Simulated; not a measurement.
# CuO (doublet): PBE, revPBE, r2SCAN, PBE0, B3LYP, wB97X-V, wB97M-V, B2PLYP over vertical spin and charge gaps, def2-SVP

How well do these functionals follow the top wave-function level for CuO (doublet) over vertical spin and charge gaps?

Method: def2-SVP, all electrons in the functionals, frozen cores in the correlation of double hybrids and RPA; program: unnamed code, Gaussian basis.

To be run: PBE, revPBE, r2SCAN, PBE0, B3LYP, wB97X-V, wB97M-V, B2PLYP, at charge 0, doublet; charge 0, quartet; charge 1, singlet; charge 1, triplet (not every functional at every point).

10 further runs of the same task are left out: 2 for a known fault of the program, 2 that didn't finish, 6 set aside as unsound or not needed. Runs told in other sessions of the task aren't counted.

## (1) The geometry

The geometry is a PBE0/def2-TZVP stationary point (not a proven minimum).

2 atoms, charge 0, spin multiplicity 2.

Atoms are counted from 1 here; the program's logs count them from 0.

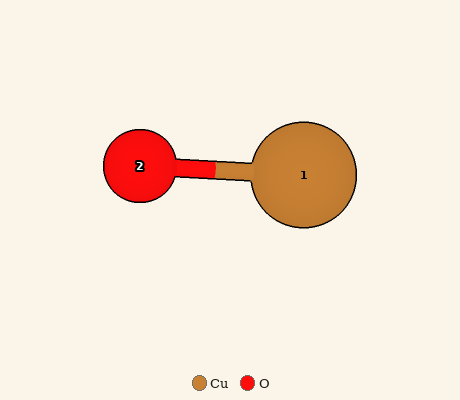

The structure; copper orange, oxygen red; atoms are numbered from 1 in the order of the file.

No dispersion term is added; wB97X-V, wB97M-V hold VV10 nonlocal correlation. B3LYP takes the VWN-RPA correlation.

The geometry shown and the zero of energy belong to the point charge 0, doublet. The yardstick, UCCSD(T), and other wave-function levels (R restricted, U unrestricted, valence and pair active spaces) come from earlier runs.

## (2) PBE, charge 0, doublet

Contents of in.yaml:

```yaml
crystal:
  periodic: [false, false, false]
  atoms:
    - {symbol: Cu, position_ang: [0.000000, 0.000000, 0.000000]}
    - {symbol: O, position_ang: [0.000000, 0.000000, 1.758200]}
basis:
  gaussian: {orbitals: def2-SVP}
magnetization: {spin_polarized: true, initial_magnetization: 1}
hamiltonian: {xc: {name: PBE}}
output: {orbitals: {seedname: orbitals}}
```

The run is started by

```sh
$ dft run in.yaml --threads 1 --pin off --events-out ev --progress --plain --max-ram 2393MiB
```

The program printed, cut to the lines that bear on the results:

```text
Functional definition: PBE
  name "PBE"
  cite "Perdew, Burke & Ernzerhof, Phys. Rev. Lett. 77, 3865 (1996) doi:10.1103/PhysRevLett.77.3865"
  parent pbe
[...]
527 factors; their error is unknown
[...]
mean field -46668.04590984 eV, -1715.0190544490 hartree, gradient 4.1e-5 eV, S^2 0.764007; 14 other end points of the search recorded, 0 dependent functions left out
reference -46668.04597616 eV, -1715.0190568863 hartree; 19, 18 occupied and 26, 27 virtual orbitals, 527 factors
Total energy: -46668.04597616 eV, -1715.0190568863 hartree
```

Run time: 11 s. Hardware: 1 thread of Arm Neoverse V1, shared host.

From the report: ⟨S²⟩ of the determinant 0.764 (pure doublet: 0.75).

## (3) PBE, charge 0, quartet

Edit in.yaml of step 2 so:

```diff
@@ -7,3 +7,3 @@
   gaussian: {orbitals: def2-SVP}
-magnetization: {spin_polarized: true, initial_magnetization: 1}
+magnetization: {spin_polarized: true, initial_magnetization: 3}
 hamiltonian: {xc: {name: PBE}}
```

Same command.

The program printed, cut to the lines that bear on the results:

```text
Functional definition: PBE
  name "PBE"
  cite "Perdew, Burke & Ernzerhof, Phys. Rev. Lett. 77, 3865 (1996) doi:10.1103/PhysRevLett.77.3865"
  parent pbe
[...]
527 factors; their error is unknown
[...]
mean field -46666.70201851 eV, -1714.9696673537 hartree, gradient 8.6e-6 eV, S^2 3.756713; 4 other end points of the search recorded, 0 dependent functions left out
reference -46666.70206473 eV, -1714.9696690519 hartree; 20, 17 occupied and 25, 28 virtual orbitals, 527 factors
Total energy: -46666.70206473 eV, -1714.9696690519 hartree
```

It took 8.5 s on 1 thread of Arm Neoverse V1, shared host.

From the report: ⟨S²⟩ of the determinant 3.757 (pure quartet: 3.75).

From charge 0, doublet: +129.7 kJ/mol.

## (4) PBE, charge 1, singlet

Edit in.yaml of step 3 so:

```diff
@@ -7,3 +7,4 @@
   gaussian: {orbitals: def2-SVP}
-magnetization: {spin_polarized: true, initial_magnetization: 3}
+total_charge: 1
+magnetization: {spin_polarized: true, initial_magnetization: 0}
 hamiltonian: {xc: {name: PBE}}
```

The command is unchanged.

The program printed, cut to the lines that bear on the results:

```text
Functional definition: PBE
  name "PBE"
  cite "Perdew, Burke & Ernzerhof, Phys. Rev. Lett. 77, 3865 (1996) doi:10.1103/PhysRevLett.77.3865"
  parent pbe
[...]
527 factors; their error is unknown
[...]
mean field -46658.64840966 eV, -1714.6737026873 hartree, gradient 2.3e-5 eV, S^2 1.002022; 19 other end points of the search recorded, 0 dependent functions left out
reference -46658.64848586 eV, -1714.6737054875 hartree; 18, 18 occupied and 27, 27 virtual orbitals, 527 factors
Total energy: -46658.64848586 eV, -1714.6737054875 hartree
```

It took 20 s on 1 thread of Arm Neoverse V1, shared host.

From the report: ⟨S²⟩ of the determinant 1.002 (pure singlet: 0.00). The determinant of PBE (⟨S²⟩ 1.00) is far from a pure spin state, so its energy mixes those of several spin states; that is harmless only where they are near-degenerate.

From charge 0, doublet: +906.7 kJ/mol.

## (5) PBE, charge 1, triplet

Edit in.yaml of step 4 so:

```diff
@@ -8,3 +8,3 @@
 total_charge: 1
-magnetization: {spin_polarized: true, initial_magnetization: 0}
+magnetization: {spin_polarized: true, initial_magnetization: 2}
 hamiltonian: {xc: {name: PBE}}
```

The command is unchanged.

The program printed, cut to the lines that bear on the results:

```text
Functional definition: PBE
  name "PBE"
  cite "Perdew, Burke & Ernzerhof, Phys. Rev. Lett. 77, 3865 (1996) doi:10.1103/PhysRevLett.77.3865"
  parent pbe
[...]
527 factors; their error is unknown
[...]
mean field -46659.14622441 eV, -1714.6919970420 hartree, gradient 3.1e-5 eV, S^2 2.008645; 8 other end points of the search recorded, 0 dependent functions left out
reference -46659.14630207 eV, -1714.6919998957 hartree; 19, 17 occupied and 26, 28 virtual orbitals, 527 factors
Total energy: -46659.14630207 eV, -1714.6919998957 hartree
```

It took 7.5 s on 1 thread of Arm Neoverse V1, shared host.

From the report: ⟨S²⟩ of the determinant 2.009 (pure triplet: 2.00).

From charge 0, doublet: +858.7 kJ/mol.

## (6) revPBE, charge 0, doublet

Contents of in.yaml:

```yaml
crystal:
  periodic: [false, false, false]
  atoms:
    - {symbol: Cu, position_ang: [0.000000, 0.000000, 0.000000]}
    - {symbol: O, position_ang: [0.000000, 0.000000, 1.758200]}
basis:
  gaussian: {orbitals: def2-SVP}
magnetization: {spin_polarized: true, initial_magnetization: 1}
hamiltonian: {xc: {name: revPBE}}
```

Same command.

The program printed, cut to the lines that bear on the results:

```text
Functional definition: revPBE
  name "revPBE"
  cite "Zhang & Yang, Phys. Rev. Lett. 80, 890 (1998) doi:10.1103/PhysRevLett.80.890"
  cite "Perdew, Burke & Ernzerhof, Phys. Rev. Lett. 77, 3865 (1996) doi:10.1103/PhysRevLett.77.3865"
[...]
527 factors; their error is unknown
[...]
mean field -46673.53287867 eV, -1715.2206968344 hartree, gradient 4.4e-5 eV, S^2 0.764187; 16 other end points of the search recorded, 0 dependent functions left out
reference -46673.53295883 eV, -1715.2206997800 hartree; 19, 18 occupied and 26, 27 virtual orbitals, 527 factors
Total energy: -46673.53295883 eV, -1715.2206997800 hartree
```

Wall time 12 s (1 thread of Arm Neoverse V1, shared host).

From the report: ⟨S²⟩ of the determinant 0.764 (pure doublet: 0.75).

## (7) revPBE, charge 0, quartet

Edit in.yaml of step 6 so:

```diff
@@ -7,3 +7,3 @@
   gaussian: {orbitals: def2-SVP}
-magnetization: {spin_polarized: true, initial_magnetization: 1}
+magnetization: {spin_polarized: true, initial_magnetization: 3}
 hamiltonian: {xc: {name: revPBE}}
```

Launched as before.

The program printed, cut to the lines that bear on the results:

```text
Functional definition: revPBE
  name "revPBE"
  cite "Zhang & Yang, Phys. Rev. Lett. 80, 890 (1998) doi:10.1103/PhysRevLett.80.890"
  cite "Perdew, Burke & Ernzerhof, Phys. Rev. Lett. 77, 3865 (1996) doi:10.1103/PhysRevLett.77.3865"
[...]
527 factors; their error is unknown
[...]
mean field -46672.21103096 eV, -1715.1721198268 hartree, gradient 1.1e-5 eV, S^2 3.757474; 4 other end points of the search recorded, 0 dependent functions left out
reference -46672.21108878 eV, -1715.1721219518 hartree; 20, 17 occupied and 25, 28 virtual orbitals, 527 factors
Total energy: -46672.21108878 eV, -1715.1721219518 hartree
```

It took 8.5 s on 1 thread of Arm Neoverse V1, shared host.

From the report: ⟨S²⟩ of the determinant 3.757 (pure quartet: 3.75).

From charge 0, doublet: +127.5 kJ/mol.

## (8) r2SCAN, charge 0, doublet

Contents of in.yaml:

```yaml
crystal:
  periodic: [false, false, false]
  atoms:
    - {symbol: Cu, position_ang: [0.000000, 0.000000, 0.000000]}
    - {symbol: O, position_ang: [0.000000, 0.000000, 1.758200]}
basis:
  gaussian: {orbitals: def2-SVP}
magnetization: {spin_polarized: true, initial_magnetization: 1}
hamiltonian: {xc: {name: r2SCAN}}
output: {forces: true}
```

Same command.

The program printed, cut to the lines that bear on the results:

```text
Functional definition: r2SCAN
  name "r2SCAN"
  cite "Furness, Kaplan, Ning, Perdew & Sun, J. Phys. Chem. Lett. 11, 8208 (2020) doi:10.1021/acs.jpclett.0c02405"
  cite "Furness, Kaplan, Ning, Perdew & Sun, J. Phys. Chem. Lett. 11, 9248 (2020) doi:10.1021/acs.jpclett.0c03077"
  parent r2scan
[...]
527 factors; their error is unknown
[...]
mean field -46675.45530026 eV, -1715.2913445247 hartree, gradient 1.3e-5 eV, S^2 0.775341; 10 other end points of the search recorded, 0 dependent functions left out
[...]
reference -46675.45533947 eV, -1715.2913459656 hartree; 19, 18 occupied and 26, 27 virtual orbitals, 527 factors
Total energy: -46675.45533947 eV, -1715.2913459656 hartree
Atom 0 at     0.000000     0.000000     0.000000 Å, force    -0.000000     0.000000     0.783535 eV/Å
Atom 1 at     0.000000     0.000000     1.758200 Å, force     0.000000    -0.000000    -0.783535 eV/Å
Dipole moment:    -0.000000     0.000000    -0.942697 e Å
```

Run time: 14 s. Hardware: 1 thread of Arm Neoverse V1, shared host.

From the report: ⟨S²⟩ of the determinant 0.775 (pure doublet: 0.75).

## (9) r2SCAN, charge 0, quartet

Edit in.yaml of step 8 so:

```diff
@@ -7,4 +7,3 @@
   gaussian: {orbitals: def2-SVP}
-magnetization: {spin_polarized: true, initial_magnetization: 1}
+magnetization: {spin_polarized: true, initial_magnetization: 3}
 hamiltonian: {xc: {name: r2SCAN}}
-output: {forces: true}
```

Same command.

The program printed, cut to the lines that bear on the results:

```text
Functional definition: r2SCAN
  name "r2SCAN"
  cite "Furness, Kaplan, Ning, Perdew & Sun, J. Phys. Chem. Lett. 11, 8208 (2020) doi:10.1021/acs.jpclett.0c02405"
  cite "Furness, Kaplan, Ning, Perdew & Sun, J. Phys. Chem. Lett. 11, 9248 (2020) doi:10.1021/acs.jpclett.0c03077"
  parent r2scan
[...]
527 factors; their error is unknown
[...]
mean field -46674.22877629 eV, -1715.2462706001 hartree, gradient 4.8e-6 eV, S^2 3.766240; 7 other end points of the search recorded, 0 dependent functions left out
reference -46674.22881309 eV, -1715.2462719524 hartree; 20, 17 occupied and 25, 28 virtual orbitals, 527 factors
Total energy: -46674.22881309 eV, -1715.2462719524 hartree
```

It took 15 s on 1 thread of Arm Neoverse V1, shared host.

From the report: ⟨S²⟩ of the determinant 3.766 (pure quartet: 3.75).

From charge 0, doublet: +118.3 kJ/mol.

## (10) r2SCAN, charge 1, singlet

Edit in.yaml of step 9 so:

```diff
@@ -7,3 +7,5 @@
   gaussian: {orbitals: def2-SVP}
-magnetization: {spin_polarized: true, initial_magnetization: 3}
+total_charge: 1
+magnetization: {spin_polarized: true, initial_magnetization: 0}
 hamiltonian: {xc: {name: r2SCAN}}
+output: {forces: true}
```

Launched as before.

The program printed, cut to the lines that bear on the results:

```text
Functional definition: r2SCAN
  name "r2SCAN"
  cite "Furness, Kaplan, Ning, Perdew & Sun, J. Phys. Chem. Lett. 11, 8208 (2020) doi:10.1021/acs.jpclett.0c02405"
  cite "Furness, Kaplan, Ning, Perdew & Sun, J. Phys. Chem. Lett. 11, 9248 (2020) doi:10.1021/acs.jpclett.0c03077"
  parent r2scan
[...]
527 factors; their error is unknown
[...]
mean field -46666.17036491 eV, -1714.9501294441 hartree, gradient 4.7e-6 eV, S^2 1.004706; 19 other end points of the search recorded, 0 dependent functions left out
[...]
reference -46666.17042299 eV, -1714.9501315785 hartree; 18, 18 occupied and 27, 27 virtual orbitals, 527 factors
Total energy: -46666.17042299 eV, -1714.9501315785 hartree
Atom 0 at     0.000000     0.000000     0.000000 Å, force    -0.000000    -0.000000    -0.289732 eV/Å
Atom 1 at     0.000000     0.000000     1.758200 Å, force     0.000000     0.000000     0.289732 eV/Å
Dipole moment:    -0.000000     0.000000    -0.651330 e Å
```

Wall time 43 s (1 thread of Arm Neoverse V1, shared host).

From the report: ⟨S²⟩ of the determinant 1.005 (pure singlet: 0.00). The determinant of r2SCAN (⟨S²⟩ 1.00) is far from a pure spin state, so its energy mixes those of several spin states; that is harmless only where they are near-degenerate.

From charge 0, doublet: +895.9 kJ/mol.

## (11) r2SCAN, charge 1, triplet

Edit in.yaml of step 10 so:

```diff
@@ -8,4 +8,3 @@
 total_charge: 1
-magnetization: {spin_polarized: true, initial_magnetization: 0}
+magnetization: {spin_polarized: true, initial_magnetization: 2}
 hamiltonian: {xc: {name: r2SCAN}}
-output: {forces: true}
```

Launched as before.

The program printed, cut to the lines that bear on the results:

```text
Functional definition: r2SCAN
  name "r2SCAN"
  cite "Furness, Kaplan, Ning, Perdew & Sun, J. Phys. Chem. Lett. 11, 8208 (2020) doi:10.1021/acs.jpclett.0c02405"
  cite "Furness, Kaplan, Ning, Perdew & Sun, J. Phys. Chem. Lett. 11, 9248 (2020) doi:10.1021/acs.jpclett.0c03077"
  parent r2scan
[...]
527 factors; their error is unknown
[...]
mean field -46666.69705345 eV, -1714.9694848908 hartree, gradient 2.5e-5 eV, S^2 2.014426; 5 other end points of the search recorded, 0 dependent functions left out
reference -46666.69711188 eV, -1714.9694870383 hartree; 19, 17 occupied and 26, 28 virtual orbitals, 527 factors
Total energy: -46666.69711188 eV, -1714.9694870383 hartree
```

Run time: 8.5 s. Hardware: 1 thread of Arm Neoverse V1, shared host.

From the report: ⟨S²⟩ of the determinant 2.014 (pure triplet: 2.00).

From charge 0, doublet: +845.0 kJ/mol.

## (12) PBE0, charge 0, doublet

Contents of in.yaml:

```yaml
crystal:
  periodic: [false, false, false]
  atoms:
    - {symbol: Cu, position_ang: [0.000000, 0.000000, 0.000000]}
    - {symbol: O, position_ang: [0.000000, 0.000000, 1.758200]}
basis:
  gaussian: {orbitals: def2-SVP}
magnetization: {spin_polarized: true, initial_magnetization: 1}
hamiltonian: {xc: {name: PBE0}}
output: {forces: true, orbitals: {seedname: orbitals}}
```

Same command.

The program printed, cut to the lines that bear on the results:

```text
Functional definition: PBE0
  name "PBE0"
  cite "Adamo & Barone, J. Chem. Phys. 110, 6158 (1999) doi:10.1063/1.478522"
  cite "Perdew, Burke & Ernzerhof, Phys. Rev. Lett. 77, 3865 (1996) doi:10.1103/PhysRevLett.77.3865"
  parent pbe
[...]
474 factors; integrals over basis functions are off by at most 7.9e-4 eV
[...]
mean field -46667.89997172 eV, -1715.0136913220 hartree, gradient 1.2e-5 eV, S^2 0.771673; 6 other end points of the search recorded, 0 dependent functions left out
[...]
reference -46667.90002699 eV, -1715.0136933532 hartree; 19, 18 occupied and 26, 27 virtual orbitals, 474 factors
Total energy: -46667.90002699 eV, -1715.0136933532 hartree
Atom 0 at     0.000000     0.000000     0.000000 Å, force     0.000000    -0.000000     0.067478 eV/Å
Atom 1 at     0.000000     0.000000     1.758200 Å, force    -0.000000     0.000000    -0.067478 eV/Å
Dipole moment:    -0.000000     0.000000    -0.985490 e Å
```

Run time: 6.5 s. Hardware: 1 thread of Arm Neoverse V1, shared host.

From the report: ⟨S²⟩ of the determinant 0.772 (pure doublet: 0.75).

The fields below are evaluated on a grid from the run's orbitals.

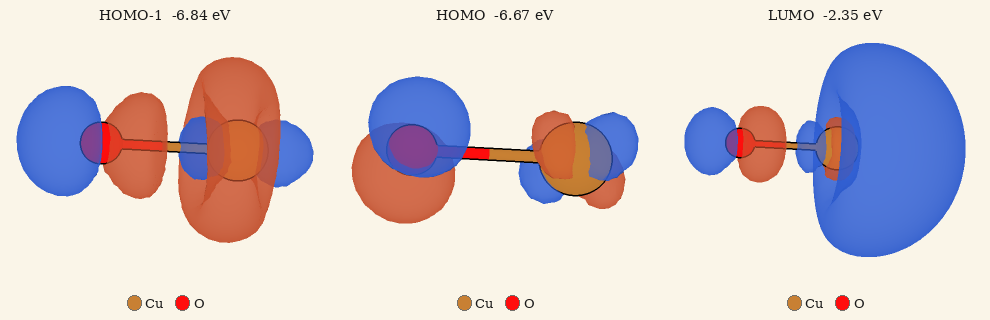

PBE0/def2-SVP orbitals (alpha spin) near the gap, drawn at the value that encloses 70 % of each; the two colours are the two signs.

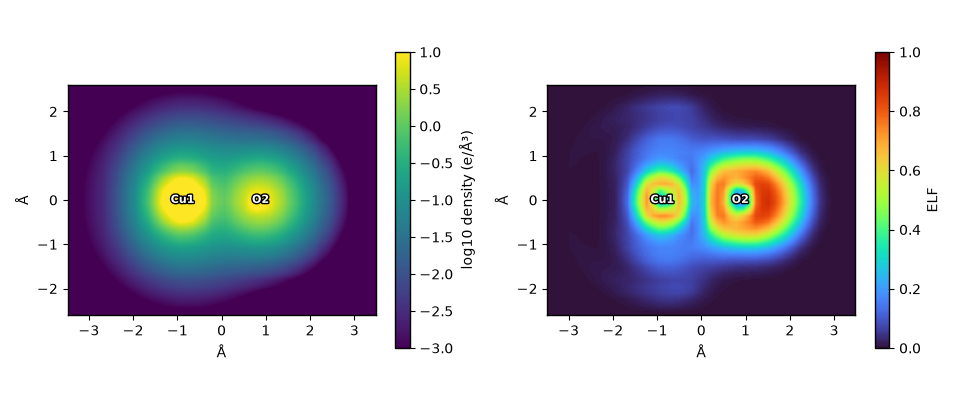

Density (left) and ELF (right) in a plane through or near 2 of the atoms.

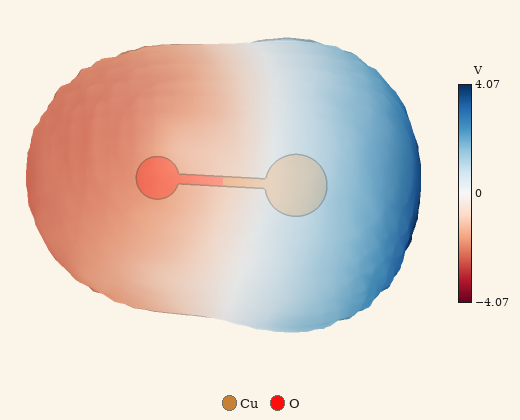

Electrostatic potential on the surface of density 0.002 e/bohr³; red is low, blue high. It runs from -2.26 V near O2 to 4.07 V near Cu1.

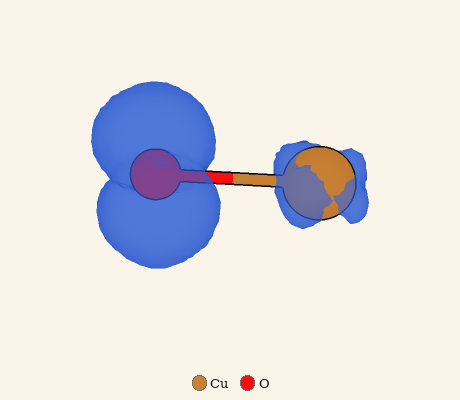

Spin density at ±0.1 e/Å³ (alpha excess blue, beta excess red).

## (13) PBE0, charge 0, quartet

Contents of in.yaml:

```yaml
crystal:
  periodic: [false, false, false]
  atoms:
    - {symbol: Cu, position_ang: [0.000000, 0.000000, 0.000000]}
    - {symbol: O, position_ang: [0.000000, 0.000000, 1.758200]}
basis:
  gaussian: {orbitals: def2-SVP}
magnetization: {spin_polarized: true, initial_magnetization: 3}
hamiltonian: {xc: {name: PBE0}}
output: {orbitals: {seedname: orbitals}}
```

Launched as before.

The program printed, cut to the lines that bear on the results:

```text
Functional definition: PBE0
  name "PBE0"
  cite "Adamo & Barone, J. Chem. Phys. 110, 6158 (1999) doi:10.1063/1.478522"
  cite "Perdew, Burke & Ernzerhof, Phys. Rev. Lett. 77, 3865 (1996) doi:10.1103/PhysRevLett.77.3865"
  parent pbe
[...]
474 factors; integrals over basis functions are off by at most 7.9e-4 eV
[...]
mean field -46666.32061370 eV, -1714.9556509853 hartree, gradient 1.0e-5 eV, S^2 3.765181; 5 other end points of the search recorded, 0 dependent functions left out
reference -46666.32064900 eV, -1714.9556522825 hartree; 20, 17 occupied and 25, 28 virtual orbitals, 474 factors
Total energy: -46666.32064900 eV, -1714.9556522825 hartree
```

It took 8.5 s on 1 thread of Arm Neoverse V1, shared host.

From the report: ⟨S²⟩ of the determinant 3.765 (pure quartet: 3.75).

From charge 0, doublet: +152.4 kJ/mol.

## (14) PBE0, charge 1, singlet

Contents of in.yaml:

```yaml
crystal:
  periodic: [false, false, false]
  atoms:
    - {symbol: Cu, position_ang: [0.000000, 0.000000, 0.000000]}
    - {symbol: O, position_ang: [0.000000, 0.000000, 1.758200]}
basis:
  gaussian: {orbitals: def2-SVP}
total_charge: 1
magnetization: {spin_polarized: true, initial_magnetization: 0}
hamiltonian: {xc: {name: PBE0}}
output: {forces: true, orbitals: {seedname: orbitals}}
```

The command is unchanged.

The program printed, cut to the lines that bear on the results:

```text
Functional definition: PBE0
  name "PBE0"
  cite "Adamo & Barone, J. Chem. Phys. 110, 6158 (1999) doi:10.1063/1.478522"
  cite "Perdew, Burke & Ernzerhof, Phys. Rev. Lett. 77, 3865 (1996) doi:10.1103/PhysRevLett.77.3865"
  parent pbe
[...]
474 factors; integrals over basis functions are off by at most 7.9e-4 eV
[...]
mean field -46658.52364652 eV, -1714.6691177264 hartree, gradient 1.1e-5 eV, S^2 1.005125; 14 other end points of the search recorded, 0 dependent functions left out
[...]
reference -46658.52371721 eV, -1714.6691203243 hartree; 18, 18 occupied and 27, 27 virtual orbitals, 474 factors
Total energy: -46658.52371721 eV, -1714.6691203243 hartree
Atom 0 at     0.000000     0.000000     0.000000 Å, force    -0.000000     0.000000    -0.772224 eV/Å
Atom 1 at     0.000000     0.000000     1.758200 Å, force     0.000000     0.000000     0.772224 eV/Å
Dipole moment:    -0.000000     0.000000    -0.585486 e Å
```

It took 19 s on 1 thread of Arm Neoverse V1, shared host.

From the report: ⟨S²⟩ of the determinant 1.005 (pure singlet: 0.00). The determinant of PBE0 (⟨S²⟩ 1.01) is far from a pure spin state, so its energy mixes those of several spin states; that is harmless only where they are near-degenerate.

From charge 0, doublet: +904.7 kJ/mol.

(Continued in part 2 of 3.)
